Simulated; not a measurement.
# Ru_Al in Al2O3 (R-3c), charge −1, part 2 of 2

Aim: the structure, spin and electronic states of Ru_Al in Al2O3 (R-3c) with charge −1. The model is a cell of 80 host atoms with 1 Al taken out and 1 Ru put in.

Plane-wave PAW DFT, PBEsol; relaxation and single points of a defect supercell at fixed charge in a uniform background.

So far: The structure; Relaxing the atoms, PBEsol.

## (2) Relaxing the atoms, PBEsol (continued)

Level of this step: plane-wave PAW DFT, PBEsol; relaxation of all atoms of a defect supercell at fixed charge in a uniform background; PAW set soft_1.

Relaxation path:

```csv
step,energy less that of the first step (eV),largest force component (eV/Å)
1,0.0000,4.9811
2,-2.4044,2.4132
3,-4.2404,1.7711
4,-4.3361,1.9197
5,-4.5805,0.7413
6,-4.2451,1.5936
7,-4.6327,0.0892
8,-4.6352,0.0500
9,-4.6359,0.0340
10,-4.6363,0.0127
```

Relaxation step 6 was tried and not accepted.

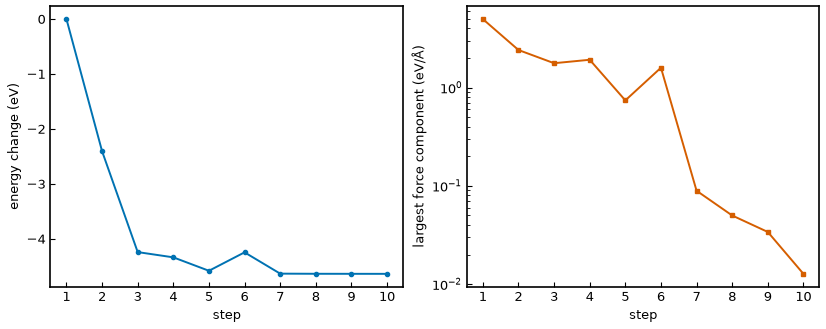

Energy and largest force along the relaxation.

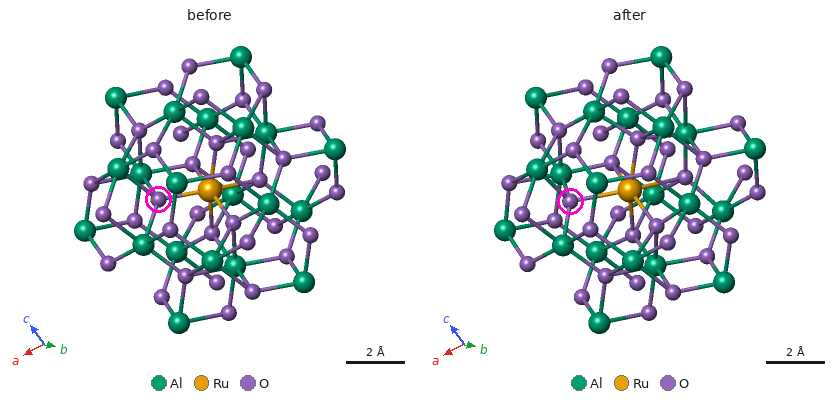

Before and after: the atoms that start within 5 Å of the centre. O49, which moves most, is ringed if it is among them.

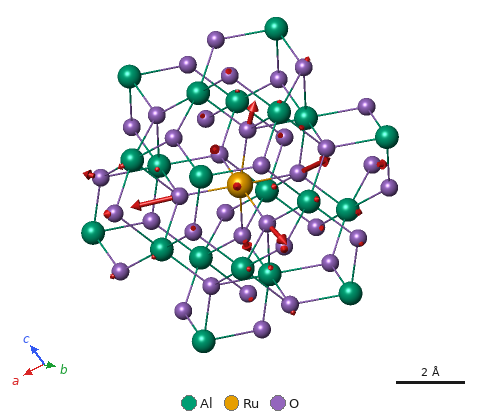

Displacements in the relaxation from the typed sites near the centre, exaggerated, the mean shift taken out; the longest in the cell stands for 0.30 Å.

The atoms that moved most (Å, from the sites as typed, ahead of the random displacement, the mean shift of all atoms taken out):

```csv
atom,dx,dy,dz,length
O49,0.298,-0.019,0.052,0.303
O25,-0.151,-0.062,-0.224,0.277
O26,-0.097,0.159,0.071,0.199
O20,-0.105,-0.130,0.069,0.181
O47,0.005,0.075,-0.069,0.102
O18,0.042,-0.058,-0.059,0.092
O66,-0.052,0.009,-0.075,0.092
O80,0.078,-0.047,-0.008,0.091
```

The largest force component ends at 0.0127 eV/Å, within the tolerance of 0.02 eV/Å. The energy fell by 4.64 eV, counted from the randomly displaced start.

Neighbours of Ru2 at the end:

```csv
atom,distance (Å)
O20,2.023
O26,2.023
O47,2.104
O18,2.114
O49,2.133
O25,2.277
Al1,2.697
Al33,2.782
Al63,2.783
Al53,2.809
```

## (3) Single point on the relaxed structure

Defect states can disperse in a cell of this size, so the energy is taken again at a 2×2×2 shifted mesh, on the relaxed structure. This run also reports how far each state near the gap is spread, and the spin density at the nuclei.

The sampling is now a 2×2×2 shifted mesh.

File qm1_M2.point/input.yaml:

```yaml
crystal:
  checkpoint: "../qm1_M2.relax.run"
  host: checkpoint
total_charge: -1
basis:
  ecutwfc: 420
  xc_grid: 2
hamiltonian:
  xc: pbesol
  pseudopotentials: { kind: paw, paw: { folder: soft_1 }, xc_functional: pbe }
kpoints:
  mp_grid: { grid: [2, 2, 2], shift: [0.5, 0.5, 0.5] }
magnetization:
  spin_polarized: true
  initial_magnetization: 2
  spin_locking: { lock_magnetization: hard }
scf:
  occupations: { method: fermi_dirac, width: 0.01 }
  max_iter: 60
output:
  forces: true
  eigenvalues: true
  charged_corrections:
    epsilon: [3.29, 3.29, 3.26]
    static_epsilon: [9.66, 9.66, 11.75]
    defect_position: [0.426023, 0.426023, 0.426023]
  eigenstates: { localisation: true }
  populations: true
  efg: {}
  band_densities: [{ bands: [v1, v1] }, { bands: [c1, c1] }]
  write_density: true
  write_potential: true
  volumetric_format: npy
  elf: true
checkpoint:
  read: "../qm1_M2.relax.run"
  write: "../qm1_M2.point.run"
  compress: false
  write_wavefunctions: false
  write_every: 100000
```

On the command line:

```
$ dft run input.yaml --threads 4 --pin off --max-ram 15073MiB --backend cpu --events-out ev --progress --plain --runs-dir out
```

Numbers of over 12 decimals in the logs are rounded to 6 here.

The program printed:

```text
[...]
crystal.checkpoint: the structure is that of <dir>, a `relax` run, at its step 10: its result, under pbesol at a charge of -1 e; 80 atoms read, 1 with a starting moment; crystal.structure_sha256 for this input is
Ru: output.efg is read without spin–orbit coupling, which moves field gradients at and beside such atoms by some per cent and up to a factor of two; PAW files take it under magnetization.noncollinear and magnetization.spin_orbit
[...]
Crystal: 80 atoms, lattice volume = 684.717 Å³
Basis set: ecut = 420 eV, 13355 PW (Γ), exchange–correlation on 144×144×144 points (8 copies of the dense FFT grid, shifted against one another)
Bands: 280, of which v1, the nominal top of the filled ones, is band 199 counted from 1 (198 counted from 0)
Symmetry: 1 space group operations
[...]
k-points: 4 of 8 (time reversal used)
[...]
Stability of the state it starts from, as read at its close in the collinear treatment: not read negative (Ritz values of 1 − χ₀K, real part plus size of imaginary part, from 0.26 to 0.28, by its mixing steps under no symmetry); [...]
Starting moments: Σ|m| = 2 μB on 1 of 80 sites; this step starts from the density that it was given
[...]
iter 1 solved again at ethr=1.74e-7 eV; its pass at ethr=3.10e-3 eV (dr2=6.92e-4 eV) is discarded
[...]
SCF iter   9: F=-49103.208021 eV  HF=-49103.208021 eV  |F-HF|=3.96e-9  |Δ(HF+E_count)|=   2.02e-9  Δρ=1.16e-6 (↑5.92e-7 ↓1.16e-6)  dr2=7.59e-9  dr2_m=2.20e-9  M=2.000 μB ∫|m|=2.049 μB  ethr=5.18e-12  ⟨swp⟩=7.5  Hψ=9973  notcnv=0
SCF 1 converged in 9 iterations: F = -49103.208021 eV  dr2 = 7.59e-9
[...]
SCF converged after 9 iterations
[...]
Magnetization: 2.0000 μB (200.0000 up, 198.0000 down)
Absolute magnetization: 2.0500 μB (∫|ρ↑−ρ↓|, with the PAW one-centre terms)
[...]
Per-site moments (μB) at R_I (Å): [(-9.60759168492373e-5, 0.770472), (1.175522, 0.834528), (6.881917015524073e-5, 0.766083), [... 77 left out ...]
Free energy (F): -49103.208021 eV
[...]
Internal energy: -49103.208021 eV  (E = F + TS)
E sigma→0 (E₀):  -49103.208021 eV
Entropy (-TS):   -0.000000 eV (-0.000 meV/atom)
Fermi energy:    12.135480 (↑ 12.950668, ↓ 11.517811) eV
[...]
--- Forces (eV/Å), atoms counted from 1 ---
  atom   1  Al     0.00447963     0.00410705     0.00571472
  atom   2  Ru     0.00067502    -0.02250947    -0.01002506
  [... 15 atoms left out ...]
  atom  18  O      0.01128308    -0.00206332    -0.00728300
  [... 1 atom left out ...]
  atom  20  O     -0.01052001    -0.00059312    -0.00110551
  [... 4 atoms left out ...]
  atom  25  O      0.00366731    -0.00162949     0.02295060
  atom  26  O      0.02067720     0.02070477     0.01911586
  [... 6 atoms left out ...]
  atom  33  Al    -0.00634644    -0.00097513    -0.00227785
  [... 13 atoms left out ...]
  atom  47  O     -0.00684030     0.00465313    -0.01564893
  [... 1 atom left out ...]
  atom  49  O      0.00610634    -0.00319610     0.00469182
  [... 13 atoms left out ...]
  atom  63  Al    -0.00528832    -0.01064548     0.00448714
  [... 17 atoms left out ...]
  max |Σ_I F_I| component: 1.23e-5 eV/Å
--- PAW observables at the nuclei: V_zz in 10²¹ V/m², potentials from the cell's mean, atoms counted from 1 ---
  atom   1  Al V_zz =    +0.831559   η = 0.7280   by run symmetry: allowed
            electrostatic potential = -1231.745981 V   contact ρ = 10081.646795 e/Å³   contact ρ_s (e/Å³): all electrons -0.011304, valence -0.011650
  atom   2  Ru V_zz =   +22.924562   η = 0.2647   by run symmetry: allowed
[...]
atom  18  O  V_zz =    -4.090783   η = 0.4213   by run symmetry: allowed
[...]
atom  20  O  V_zz =    -3.786814   η = 0.8987   by run symmetry: allowed
[...]
atom  25  O  V_zz =    -4.315233   η = 0.5176   by run symmetry: allowed
[...]
atom  26  O  V_zz =    -3.588033   η = 0.8238   by run symmetry: allowed
[...]
atom  33  Al V_zz =    -0.566453   η = 0.2414   by run symmetry: allowed
[...]
atom  47  O  V_zz =    -3.865402   η = 0.5593   by run symmetry: allowed
[...]
atom  49  O  V_zz =    -3.571542   η = 0.6431   by run symmetry: allowed
[...]
atom  63  Al V_zz =    -0.399965   η = 0.5923   by run symmetry: allowed
[...]
F Makov-Payne    = n/a  (the rows are of the electrons' constant alone; dft place-levels tells what screens the charge)
[...]
--- Band table (eV; the first three rows and the last of 8) ---
[...]
[... further k-points left out ...]
--- Löwdin populations: 80 sites ---
  site symbol       q [e]    m [muB]
     0     Al      1.7845     0.0003
     1     Ru     15.1636     1.6221
  [... 15 atoms left out ...]
    17      O      6.7478     0.0237
  [... 1 atom left out ...]
    19      O      6.7451     0.0242
  [... 4 atoms left out ...]
    24      O      6.7906     0.1058
    25      O      6.7469     0.0250
  [... 6 atoms left out ...]
    32     Al      1.7703     0.0007
  [... 13 atoms left out ...]
    46      O      6.7450     0.0259
  [... 1 atom left out ...]
    48      O      6.7982     0.1151
  [... 13 atoms left out ...]
    62     Al      1.7673     0.0003
  [... 17 atoms left out ...]
  spilling = 0.007840 (of n_electrons = 398.000000)
--- Band densities, each state counted as filled ---
  window                                       electrons  max residual (eV)  cut levels
  bands: [v1, v1]                    1.000000 + 1.000000             1.4e-4           0
  bands: [c1, c1]                    1.000000 + 1.000000             3.1e-4           0
```

Run time: 2.5 min. Hardware: 4 threads of Arm Neoverse V2, shared host; peak memory 4.1 GiB; 9.5 min of CPU time.

Under PBEsol at a 2×2×2 shifted mesh the largest force component on this structure is 0.02 eV/Å.

States next to the filling edge at the first k-point, on the run's own zero (eigenstates.tsv). The participation number counts the atoms that a state is spread over, of 80; bands count from 0.

```csv
spin,band,energy (eV),occupation,participation,largest share on,share
down,192,7.610,1.00,40.4,O18,0.05
down,193,7.688,1.00,32.0,O25,0.11
down,194,7.756,1.00,34.3,O79,0.07
down,195,7.966,1.00,10.4,O25,0.20
down,196,11.267,1.00,1.8,Ru2,0.74
down,197,11.362,1.00,1.8,Ru2,0.75
down,198,11.671,0.00,1.8,Ru2,0.74
down,199,13.940,0.00,2.4,Ru2,0.63
down,200,13.950,0.00,2.6,Ru2,0.61
down,201,14.180,0.00,62.9,Ru2,0.07
down,202,15.630,0.00,78.2,O47,0.02
up,194,7.739,1.00,36.6,O79,0.07
up,195,7.870,1.00,14.5,O25,0.14
up,196,10.088,1.00,1.9,Ru2,0.71
up,197,10.675,1.00,1.8,Ru2,0.73
up,198,10.789,1.00,1.8,Ru2,0.74
up,199,12.600,1.00,2.4,Ru2,0.63
up,200,13.318,0.00,2.5,Ru2,0.62
up,201,14.146,0.00,79.2,O57,0.02
up,202,15.611,0.00,78.1,O47,0.02
up,203,16.629,0.00,65.7,Al42,0.02
up,204,16.767,0.00,62.8,Al11,0.03
```

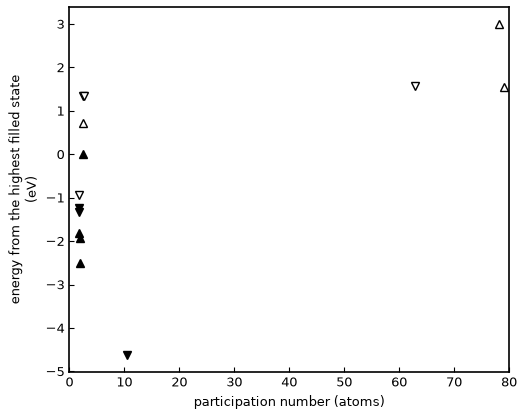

States next to the filling edge at the first k-point: energy against spread. Filled marks are occupied, open marks empty; triangles up and down are the spins.

Under PBEsol at the first k-point of a 2×2×2 shifted mesh, the highest filled state is spin up, spread over 2 of 80 atoms, and the lowest empty one, 0.93 eV below it, is spin down, spread over 2 of 80 atoms.

Löwdin populations of the atoms near the centre, and their excess over far atoms of the same element, which can also hold differences between inequivalent host sites (the log counts sites from 0):

```csv
atom,distance from the centre (Å),electrons,excess
Ru2,0.06,15.164,-
O20,2.05,6.745,-0.033
O18,2.06,6.748,-0.031
O26,2.06,6.747,-0.031
O47,2.06,6.745,-0.033
O49,2.15,6.798,0.020
O25,2.24,6.791,0.012
Al1,2.63,1.784,0.032
```

The largest moments in the atoms' spheres: Ru2 1.18, O25 0.09, O49 0.09, O47 0.02, O18 0.02, O26 0.02 μB.

Contact couplings A = (2/3) μ0 ge μB gN μN ρs / (2S h), for each element's most abundant magnetic isotope:

```csv
atom,isotope,distance from the centre (Å),contact spin density (e/Å³),A (MHz)
O25,17O,2.24,1.04,-46.6
O49,17O,2.15,0.890,-40.0
Ru2,101Ru,0.06,-2.29,39.1
O18,17O,2.06,0.190,-8.5
O47,17O,2.06,0.184,-8.3
O26,17O,2.06,0.108,-4.8
O20,17O,2.05,0.0833,-3.7
Al54,27Al,3.54,0.0398,3.4
O80,17O,4.25,0.0741,-3.3
Al24,27Al,3.56,0.0342,3.0
```

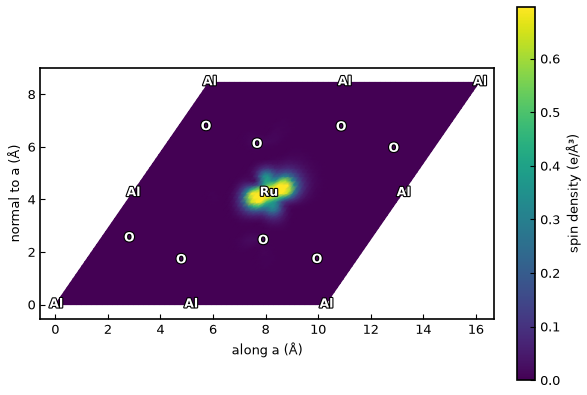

Spin density in the ac plane at fractional y = 0.426, through the centre, with atoms of Ru and O and Al within 0.45 Å of it.

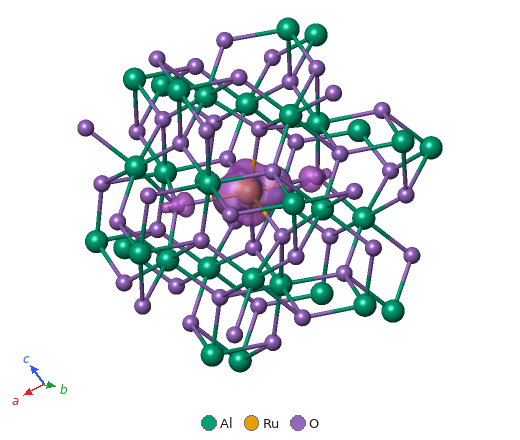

Surface of spin density = 0.097 e/Å³, which holds about 70 % of the integral of its size. Atoms within 5.5 Å of the centre are drawn.

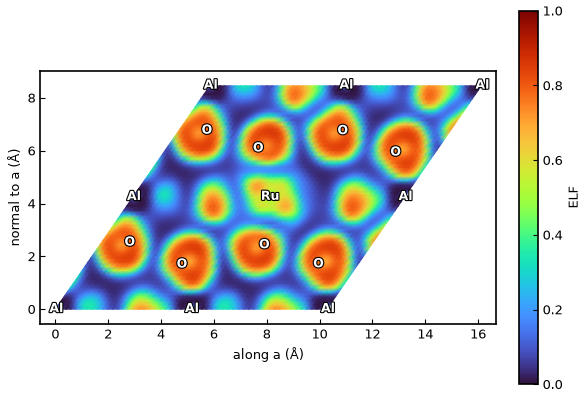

ELF in the ac plane at fractional y = 0.426, through the centre, with atoms of Ru and O and Al within 0.45 Å of it. It is the smooth field of the valence electrons, not physical close to the nuclei.

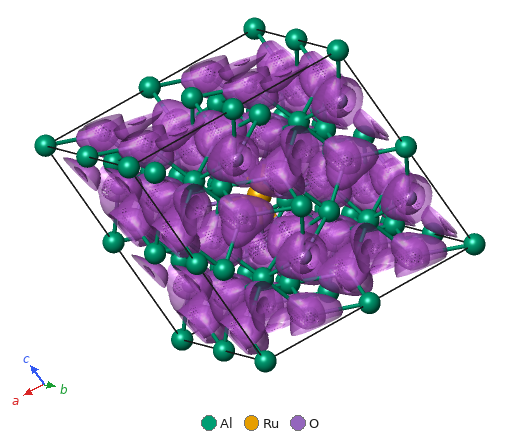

Surface of ELF = 0.79. Bonds to atoms that aren't drawn are left out.

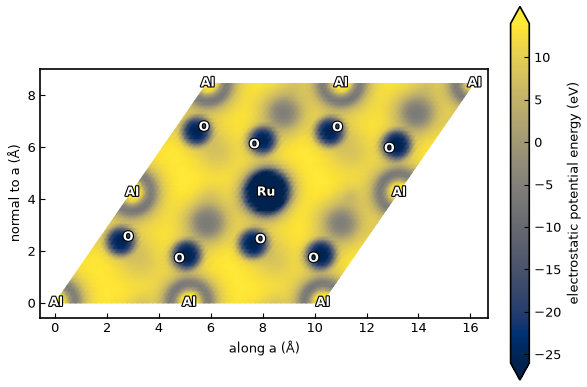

Electrostatic potential energy in the ac plane at fractional y = 0.426, through the centre, with atoms of Ru and O and Al within 0.45 Å of it. With pseudopotentials it is smooth inside the atoms' cores, unlike the true potential.

From the caveats of place-levels on the PBEsol run of this state at a 2×2×2 shifted mesh, each cut to its opening words:

- charge −1 (2 μB): its displacements don't fall off away from the defect: farther atoms stand 0.012 Å off the host's places
- charge −1 (2 μB): its moments are held at its close (magnetization.spin_locking), by a field of 0.465 eV a Bohr magneton, and its energy and levels are of the state that this [...]

## (4) Outcome

| Property | Result |
| --- | --- |
| charge | −1 |
| total moment | 2.00 μB, locked in the input |
| energy over the lowest state of this charge, uncorrected | 1.94 eV |
| energy gained in the first finished relaxation of this state as set up | 4.64 eV, from the randomly displaced start |
| largest displacement from the ideal sites | 0.30 Å |
| neighbours of Ru2 | O 2.02, O 2.02, O 2.10, O 2.11, O 2.13, O 2.28 Å |
| correction by place-levels, image charge and alignment (PBEsol) | -0.04 eV |
| move of Ru2 off its site | 0.06 Å |
| highest filled state at the first k-point | spin up, spread over 2 of 80 atoms |
| lowest empty state at the first k-point | 0.93 eV below it, spin down, spread over 2 of 80 atoms |
| largest moment in an atom's sphere | 1.18 μB on Ru2 |
| largest contact hyperfine coupling | -47 MHz (17O, O25) |

**Reading.** At charge −1 the cell relaxes by 4.64 eV from its start (a figure that depends in part on that start) in its first finished relaxation; after the last one (PBEsol) atoms stand up to 0.30 Å from the ideal sites; at the first k-point the highest filled state is spread over 2 of 80 atoms and the lowest empty one lies 0.93 eV below it. place-levels (PBEsol) holds charge −1 at 0 μB (lowest), 2 μB (1.93 eV over the lowest) and 4 μB (2.97 eV over the lowest), and puts (0/−1) at 3.36 eV above the valence top, with a gap of 6.04 eV. Another run of this charge, with another spin or start, lies 1.94 eV lower under PBEsol at a 2×2×2 shifted mesh, so this is not the ground state. The energy fell by 4.636 eV from the randomly displaced start; against the sites as typed, O49 ends farthest off, by 0.30 Å, once the mean shift is taken out. Keep in mind: PBEsol makes the gap too small and tends to spread out bound carriers; spin–orbit coupling, which can matter with heavy atoms, is left out.

[Logs are printed without paths, hosts, clocks, repeated set-up lines and the standing remarks that a program may print on its own settings, such as how far it seeks lower states.]

[Hosts, paths, dates, database ids (printed as entryN), source tags and the programs' standing remarks are cut or masked in the printed files.]

[A defect's name tells the site on which it was built; relaxed atoms can leave that site.]

[For some hosts the program warned that the k-mesh of the response run may be too coarse for force constants and the static dielectric constant; such warnings are not shown here.]
